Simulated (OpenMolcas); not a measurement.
Run report: V²⁺, multiconfigurational calculation

V²⁺, among 6 point charges of −2.2 e at 1.67 Å, trigonal antiprism (D3d), axial distortion 1.19, whose field is part of the energies. Computed at this level: state-averaged CASSCF, active space 3 electrons in the shell 3d, basis ANO-RCC-VDZP, DKH2 scalar Hamiltonian, spin-orbit coupling by RASSI with atomic mean-field integrals (OpenMolcas).

The input:
```
&GATEWAY
Coord
1

V 0.0 0.0 0.0
Basis=ANO-RCC-VDZP
Group=XYZ
NoMove
AngMom=0.0 0.0 0.0
AMFI
XField
3 Angstrom 0
0.000000 1.515197 0.702194 -2.200000
1.312199 -0.757599 0.702194 -2.200000
1.312199 0.757599 -0.702194 -2.200000
&SEWARD
&RASSCF
FileOrb=start.orb
Symmetry=1
Spin=4
nActEl=3 0 0
Inactive=3 6
Ras2=5 0
CIRoot=10 10 1
SDav=10
CIMx=300
Iter=120 100
PrWF=0.3
OrbListing=Nothing
MaxOrb=0
SupSym
1
10 4 5 6 7 8 11 12 13 14 15
0
>>> COPY $Project.JobIph JOB001
&RASSCF
FileOrb=start.orb
Symmetry=1
Spin=2
nActEl=3 0 0
Inactive=3 6
Ras2=5 0
CIRoot=40 40 1
SDav=40
CIMx=300
Iter=120 100
PrWF=0.3
OrbListing=Nothing
MaxOrb=0
SupSym
1
10 4 5 6 7 8 11 12 13 14 15
0
>>> COPY $Project.JobIph JOB002
&RASSI
NrOfJobIphs=2 10 40
1 2 3 4 5 6 7 8 9 10
1 2 3 4 5 6 7 8 9 10 11 12 13 14 15 16 17 18 19 20 21 22 23 24 25 26 27
28 29 30 31 32 33 34 35 36 37 38 39 40
IphNames
JOB001
JOB002
EJob
SpinOrbit
DIPRint=1.0
SOCoupling=1000.0
Subsets=2
Property=9
'ANGMOM' 1 'ANGMOM' 2 'ANGMOM' 3 'MLTPL  1' 1 'MLTPL  1' 2 'MLTPL  1' 3
'AMFI' 1 'AMFI' 2 'AMFI' 3
SOProperty=3
'ANGMOM' 1 'ANGMOM' 2 'ANGMOM' 3
```

The file start.orb holds starting orbitals from an earlier step. A driver script formed the levels outside the program, from RASSI's spin-orbit matrix and the active-space energies, averaged over the components of each term or state.

Command:
```bash
OMP_NUM_THREADS=1 MOLCAS_MEM=1689 MOLCAS_PROJECT=a pymolcas a.inp > a.log  # once for each step of the input, in one work folder
```

Log (extracts):
```
--- SEWARD ---
Basis set label: V.ANO-RCC...5S4P2D1F.

      Electronic valence basis set:
      ------------------
      Associated Effective Charge  23.000000 au
      Associated Actual Charge     23.000000 au
      Nuclear Model: Point charge

      Shell  nPrim  nBasis  Cartesian Spherical Contaminant
         s      21       5        X
         p      15       4        X
         d      10       2                 X
         f       6       1                 X
                  Relativistic Douglas-Kroll-Hess integrals:
                    - DKH order of Hamiltonian: 2
                    - DKH order of Properties : 0
                  Atomic mean-field integrals
--- RASSCF ---
Wave function specifications:
      -----------------------------

      Number of closed shell electrons          18
      Number of electrons in active shells       3
      Max number of holes in RAS1 space          0
      Max nr of electrons in RAS3 space          0
      Number of inactive orbitals                9
      Number of active orbitals                  5
      Number of secondary orbitals              20
      Spin quantum number                      1.5
      State symmetry                             1
Orbital specifications:
      -----------------------

      Symmetry species                           1   2
                                                ag  au
      Frozen orbitals                            0   0
      Inactive orbitals                          3   6
      Active orbitals                            5   0
      RAS1 orbitals                              0   0
      RAS2 orbitals                              5   0
      RAS3 orbitals                              0   0
      Secondary orbitals                         7  13
      Deleted orbitals                           0   0
      Number of basis functions                 15  19
      Number of CSFs                            10
      Number of root(s) required                10
      Iter CI   SX   CI       RASSCF       Energy    max ROT     max BLB   max BLB  Level Ln srch  Step   QN
          iter iter root      energy       change     param      element    value   shift minimum  type update
 Nr of preliminary CI iterations:   1
        1   1    8    0  -955.81919659    0.00E+00   1.07E-01*   5  11 2 -1.60E-01*  0.33   0.00    SX    NO
        2   1    8    0  -955.87867706   -5.95E-02* -9.26E-02    6  13 1 -3.34E-02*  0.27   0.00    SX    NO
        3   1    7    0  -955.89359621   -1.49E-02*  3.30E-02    5  11 2 -3.04E-02*  0.21   0.00    SX    NO
        4   1    7    0  -955.89655996   -2.96E-03* -1.82E-02    6  13 1 -6.53E-03*  0.20   0.00    SX    NO
        5   1    7    0  -955.89709000   -5.30E-04*  1.30E-02    4  10 2 -7.27E-03*  0.19   1.41    QN   YES
        6   1    6    0  -955.89721671   -1.27E-04* -2.20E-03    5  11 2  1.37E-03*  0.19   0.94    QN   YES
        7   1    5    0  -955.89722381   -7.10E-06*  1.39E-03    6  16 2  2.44E-04*  0.19   1.43    QN   YES
        8   1    5    0  -955.89722575   -1.94E-06* -4.06E-04    5  11 2 -1.15E-04*  0.19   1.23    QN   YES
        9   1    5    0  -955.89722592   -1.69E-07*  7.36E-05    6   9 2 -4.33E-05   0.19   1.16    QN   YES
       10   1    4    0  -955.89722593   -8.24E-09  -1.17E-05    6   9 2 -1.53E-05   0.19   1.13    QN   YES
      Convergence after 10 iterations
       11   1    4    0  -955.89722593   -2.47E-10  -1.17E-05    6   9 2 -2.58E-06   0.19   1.13    QN   YES
      Natural orbitals and occupation numbers for root  1
      sym 1:   1.000000   0.000092   0.000092   0.999908   0.999908
      Natural orbitals and occupation numbers for root  2
      sym 1:   1.000000   0.499996   0.500004   0.500004   0.499996
      Natural orbitals and occupation numbers for root  3
      sym 1:   1.000000   0.549986   0.450014   0.549986   0.450014
::    RASSCF root number  1 Total energy:   -956.02780917
::    RASSCF root number  2 Total energy:   -955.96447569
::    RASSCF root number  3 Total energy:   -955.94920497
::    RASSCF root number  4 Total energy:   -955.94920491
::    RASSCF root number  5 Total energy:   -955.93051071
::    RASSCF root number  6 Total energy:   -955.91246390
::    RASSCF root number  7 Total energy:   -955.91246389
::    RASSCF root number  8 Total energy:   -955.82148606
::    RASSCF root number  9 Total energy:   -955.75232012
::    RASSCF root number 10 Total energy:   -955.75231986
--- RASSCF ---
Wave function specifications:
      -----------------------------

      Number of closed shell electrons          18
      Number of electrons in active shells       3
      Max number of holes in RAS1 space          0
      Max nr of electrons in RAS3 space          0
      Number of inactive orbitals                9
      Number of active orbitals                  5
      Number of secondary orbitals              20
      Spin quantum number                      0.5
      State symmetry                             1
Orbital specifications:
      -----------------------

      Symmetry species                           1   2
                                                ag  au
      Frozen orbitals                            0   0
      Inactive orbitals                          3   6
      Active orbitals                            5   0
      RAS1 orbitals                              0   0
      RAS2 orbitals                              5   0
      RAS3 orbitals                              0   0
      Secondary orbitals                         7  13
      Deleted orbitals                           0   0
      Number of basis functions                 15  19
      Number of CSFs                            40
      Number of root(s) required                40
      Iter CI   SX   CI       RASSCF       Energy    max ROT     max BLB   max BLB  Level Ln srch  Step   QN
          iter iter root      energy       change     param      element    value   shift minimum  type update
 Nr of preliminary CI iterations:   1
        1   1    6    0  -955.81089457    0.00E+00   2.04E-02    5  15 1  9.09E-03*  0.16   0.00    SX    NO
        2   1    7    0  -955.81194046   -1.05E-03*  6.45E-03    4  12 2 -1.34E-02*  0.15   0.00    SX    NO
        3   1    7    0  -955.81205871   -1.18E-04* -4.26E-03    5  10 2  4.86E-03*  0.15   0.00    SX    NO
        4   1    7    0  -955.81208438   -2.57E-05*  2.31E-03    4  12 2 -4.01E-03*  0.15   0.00    SX    NO
        5   1    7    0  -955.81209293   -8.55E-06* -8.70E-04    4  12 2  2.29E-03*  0.15   0.63    QN   YES
        6   1    5    0  -955.81209813   -5.20E-06* -3.05E-04    5  12 1 -9.58E-05   0.15   1.04    QN   YES
        7   1    5    0  -955.81209827   -1.41E-07* -3.18E-04    5  12 1 -4.15E-05   0.15   2.04    LS   YES
        8   1    5    0  -955.81209832   -4.96E-08*  7.22E-05    4  12 2 -6.60E-05   0.15   1.00    QN   YES
        9   1    4    0  -955.81209833   -1.37E-08* -2.94E-05    5  15 1 -8.80E-06   0.15   1.25    QN   YES
       10   1    3    0  -955.81209833   -9.37E-10   3.24E-06    4  12 2  3.78E-06   0.15   1.09    QN   YES
      Convergence after 10 iterations
       11   1    3    0  -955.81209833   -1.96E-11   3.24E-06    4  12 2  6.83E-07   0.15   1.09    QN   YES
      Natural orbitals and occupation numbers for root  1
      sym 1:   0.005857   0.019977   1.871217   0.984309   0.118640
      Natural orbitals and occupation numbers for root  2
      sym 1:   0.007720   0.018255   1.871872   0.119130   0.983023
      Natural orbitals and occupation numbers for root  3
      sym 1:   0.003907   0.003907   0.993454   0.999366   0.999366
::    RASSCF root number  1 Total energy:   -955.99350923
::    RASSCF root number  2 Total energy:   -955.99350916
::    RASSCF root number  3 Total energy:   -955.98319338
::    RASSCF root number  4 Total energy:   -955.97238647
::    RASSCF root number  5 Total energy:   -955.97238647
::    RASSCF root number  6 Total energy:   -955.94596465
::    RASSCF root number  7 Total energy:   -955.94596451
::    RASSCF root number  8 Total energy:   -955.94183321
::    RASSCF root number  9 Total energy:   -955.93431473
::    RASSCF root number 10 Total energy:   -955.93431468
::    RASSCF root number 11 Total energy:   -955.91049851
::    RASSCF root number 12 Total energy:   -955.89079208
::    RASSCF root number 13 Total energy:   -955.89079205
::    RASSCF root number 14 Total energy:   -955.88891637
::    RASSCF root number 15 Total energy:   -955.88776893
::    RASSCF root number 16 Total energy:   -955.87562461
::    RASSCF root number 17 Total energy:   -955.87562455
::    RASSCF root number 18 Total energy:   -955.87285175
::    RASSCF root number 19 Total energy:   -955.86088811
::    RASSCF root number 20 Total energy:   -955.86088802
::    RASSCF root number 21 Total energy:   -955.84405802
::    RASSCF root number 22 Total energy:   -955.84405797
::    RASSCF root number 23 Total energy:   -955.84188098
::    RASSCF root number 24 Total energy:   -955.83371679
::    RASSCF root number 25 Total energy:   -955.79571869
::    RASSCF root number 26 Total energy:   -955.79571855
::    RASSCF root number 27 Total energy:   -955.75252357
::    RASSCF root number 28 Total energy:   -955.74352807
::    RASSCF root number 29 Total energy:   -955.74352806
::    RASSCF root number 30 Total energy:   -955.69594562
--- RASSI ---
SPIN-FREE ENERGIES:
  (Shifted by EMIN (a.u.) =       -956.0278091704)

 SF State       Relative EMIN(au)   Rel lowest level(eV)    D:o, cm**(-1)      L_eff

     1             0.0000000000        0.0000000000              0.0000         2.2
    11             0.0342999403        0.9333489246           7527.9668         3.6
    12             0.0343000071        0.9333507424           7527.9814         3.6
    13             0.0446157918        1.2140575438           9792.0345         4.2
    14             0.0554226961        1.5081283906          12163.8758         3.1
    15             0.0554227000        1.5081284974          12163.8767         3.1
     2             0.0633334794        1.7233917693          13900.0920         2.7
     3             0.0786041958        2.1389291334          17251.6269         2.5
     4             0.0786042561        2.1389307724          17251.6401         2.5
    16             0.0818445191        2.2271028212          17962.7957         3.1
    17             0.0818446575        2.2271065884          17962.8260         3.1
    18             0.0859759590        2.3395250277          18869.5419         3.5
    19             0.0934944379        2.5441132610          20519.6573         3.9
    20             0.0934944929        2.5441147576          20519.6694         3.9
     5             0.0972984565        2.6476258812          21354.5429         1.8
     6             0.1153452722        3.1387047537          25315.3611         2.5
     7             0.1153452762        3.1387048622          25315.3620         2.5
    21             0.1173106632        3.1921857663          25746.7146         4.0
    22             0.1370170865        3.7284248617          30071.7745         3.8
    23             0.1370171181        3.7284257236          30071.7815         3.8
    24             0.1388928034        3.7794657203          30483.4468         3.3
    25             0.1400402374        3.8106889902          30735.2795         4.3
    26             0.1521845584        4.1411527993          33400.6499         3.1
    27             0.1521846246        4.1411546011          33400.6644         3.1
    28             0.1549574184        4.2166061634          34009.2223         3.4
    29             0.1669210608        4.5421534592          36634.9383         3.8
    30             0.1669211481        4.5421558326          36634.9574         3.8
    31             0.1837511515        5.0001235555          40328.7162         3.3
    32             0.1837511979        5.0001248183          40328.7264         3.3
    33             0.1859281921        5.0593638485          40806.5214         2.5
    34             0.1940923849        5.2815228534          42598.3546         2.4
     8             0.2063231082        5.6143377897          45282.6881         2.7
    35             0.2320904776        6.3155036297          50937.9720         2.9
    36             0.2320906217        6.3155075523          50938.0036         2.9
    37             0.2752856009        7.4909028137          60418.2058         3.2
     9             0.2754890531        7.4964390307          60462.8584         1.8
    10             0.2754893137        7.4964461207          60462.9156         1.8
    38             0.2842810994        7.7356827970          62392.4895         3.8
    39             0.2842811061        7.7356829799          62392.4910         3.8
    40             0.3318635511        9.0304672690          72835.6305         3.6
Eigenvalues of complex Hamiltonian:
   -----------------------------------
  (Shifted by EMIN (a.u.) =       -956.0278091704)

 SO State       Relative EMIN(au)   Rel lowest level(eV)    D:o, cm**(-1)     J-value

     1            -0.0000184276        0.0000000000              0.0000         2.0
     2            -0.0000184276        0.0000000000              0.0000         2.0
     3            -0.0000124245        0.0001633540              1.3175         2.4
     4            -0.0000124245        0.0001633540              1.3175         2.4
     5             0.0342498850        0.9324882896           7521.0253         3.4
     6             0.0342498850        0.9324882896           7521.0253         3.4
     7             0.0343151521        0.9342642985           7535.3497         3.4
     8             0.0343151521        0.9342642985           7535.3497         3.4
     9             0.0446047359        1.2142581384           9793.6524         4.0
    10             0.0446047359        1.2142581384           9793.6524         4.0
    11             0.0553678451        1.5071372585          12155.8818         2.7
    12             0.0553678451        1.5071372585          12155.8818         2.7
    13             0.0553981315        1.5079613939          12162.5289         2.7
    14             0.0553981315        1.5079613939          12162.5289         2.7
    15             0.0633394514        1.7240557163          13905.4471         2.0
    16             0.0633394514        1.7240557163          13905.4471         2.0
    17             0.0633500477        1.7243440563          13907.7727         1.6
    18             0.0633500477        1.7243440563          13907.7727         1.6
    19             0.0781999713        2.1284310642          17166.9543         2.6
    20             0.0781999713        2.1284310642          17166.9543         2.6
    21             0.0784609428        2.1355324604          17224.2309         2.9
    22             0.0784609428        2.1355324604          17224.2309         2.9
    23             0.0787113408        2.1423461361          17279.1869         2.9
    24             0.0787113408        2.1423461361          17279.1869         2.9
    25             0.0789553428        2.1489857691          17332.7391         2.6
    26             0.0789553428        2.1489857691          17332.7391         2.6
    27             0.0817422624        2.2248217171          17944.3973         2.7
    28             0.0817422624        2.2248217171          17944.3973         2.7
    29             0.0819329932        2.2300117656          17986.2579         2.6
    30             0.0819329932        2.2300117656          17986.2579         2.6
    31             0.0860366166        2.3416770458          18886.8991         3.3
    32             0.0860366166        2.3416770458          18886.8991         3.3
    33             0.0930593591        2.5327756059          20428.2129         3.6
    34             0.0930593591        2.5327756059          20428.2129         3.6
    35             0.0939179218        2.5561382869          20616.6457         3.6
    36             0.0939179218        2.5561382869          20616.6457         3.6
    37             0.0973098636        2.6484377252          21361.0908         2.0
    38             0.0973098636        2.6484377252          21361.0908         2.0
    39             0.0973375618        2.6491914306          21367.1699         1.5
    40             0.0973375618        2.6491914306          21367.1699         1.5
    41             0.1148066329        3.1245490721          25201.1878         2.3
Weights of the five most important spin-orbit-free states for each spin-orbit state.

 SO State  Total energy (au)           Spin-free states, spin, and weights
 -------------------------------------------------------------------------------------------------------
    1        -0.000018       1 1.5  0.9997    2 1.5  0.0001   11 0.5  0.0001   12 0.5  0.0001   16 0.5  0.0000
    2        -0.000018       1 1.5  0.9997    2 1.5  0.0001   11 0.5  0.0001   12 0.5  0.0001   16 0.5  0.0000
    3        -0.000012       1 1.5  0.9998    3 1.5  0.0000    4 1.5  0.0000   11 0.5  0.0000   12 0.5  0.0000
    4        -0.000012       1 1.5  0.9998    3 1.5  0.0000    4 1.5  0.0000   11 0.5  0.0000   12 0.5  0.0000
    5         0.034250      11 0.5  0.5002   12 0.5  0.4991   13 0.5  0.0004   18 0.5  0.0000    4 1.5  0.0000
    6         0.034250      11 0.5  0.5002   12 0.5  0.4991   13 0.5  0.0004   18 0.5  0.0000    4 1.5  0.0000
    7         0.034315      12 0.5  0.5001   11 0.5  0.4991   15 0.5  0.0002   14 0.5  0.0002    1 1.5  0.0001
    8         0.034315      12 0.5  0.5001   11 0.5  0.4991   15 0.5  0.0002   14 0.5  0.0002    1 1.5  0.0001
    9         0.044605      13 0.5  0.9992   12 0.5  0.0002   11 0.5  0.0002    2 1.5  0.0002   21 0.5  0.0000
   10         0.044605      13 0.5  0.9992   12 0.5  0.0002   11 0.5  0.0002    2 1.5  0.0002   21 0.5  0.0000
   11         0.055368      14 0.5  0.4976   15 0.5  0.4975    2 1.5  0.0036   16 0.5  0.0002   17 0.5  0.0002
   12         0.055368      14 0.5  0.4976   15 0.5  0.4975    2 1.5  0.0036   16 0.5  0.0002   17 0.5  0.0002
```

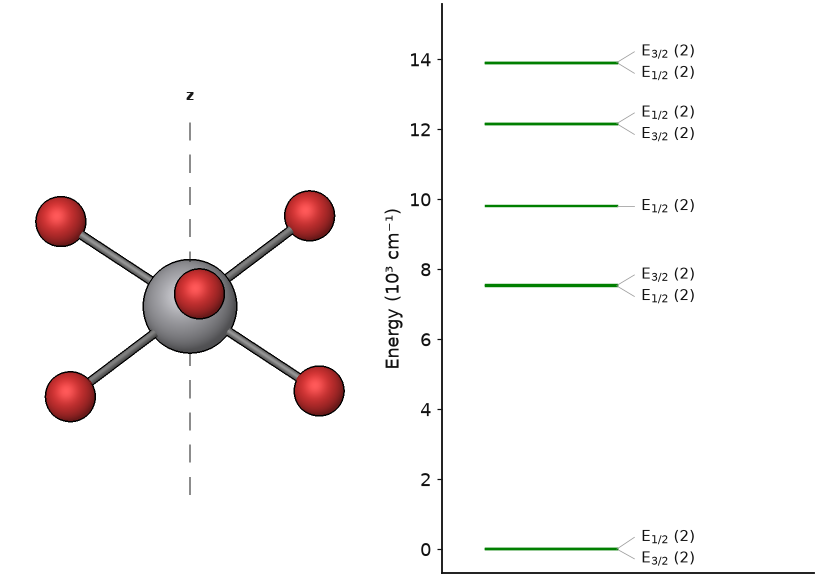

*V²⁺ (3d³) among 6 point charges of −2.2 e at 1.67 Å, arranged as: trigonal antiprism (D3d), axial distortion 1.19, with its levels. Labels give the representation in O, Td, D4 or D3 as the site allows (double group for half-integer spin) where it could be assigned and, in brackets, the degeneracy; spin-free states, where drawn, share the zero of the spin-orbit levels.*

The ground level is E₃/₂, a Kramers doublet, 100 % from states of spin multiplicity 4. Its principal g values are 0.00, 0.00 and 5.94, easy-axis. The next level lies at 1.3 cm⁻¹ (E₁/₂).

Summary:

- outcome: converged
- energy of the lowest spin-free term: −956.02781 hartree
- energy of the lowest spin-orbit level: −956.02783 hartree
- largest spread among components of a term: 0.1 cm⁻¹
- hardware: 1 thread of Intel Xeon (Granite Rapids), 192 GiB of memory available, shared host
- wall time: 6.6 s

Remarks:

Without dynamic correlation the splittings between terms come out too large, often by 20 to 50 %. Limits: point charges lack covalency, field too small at true ligand charges.
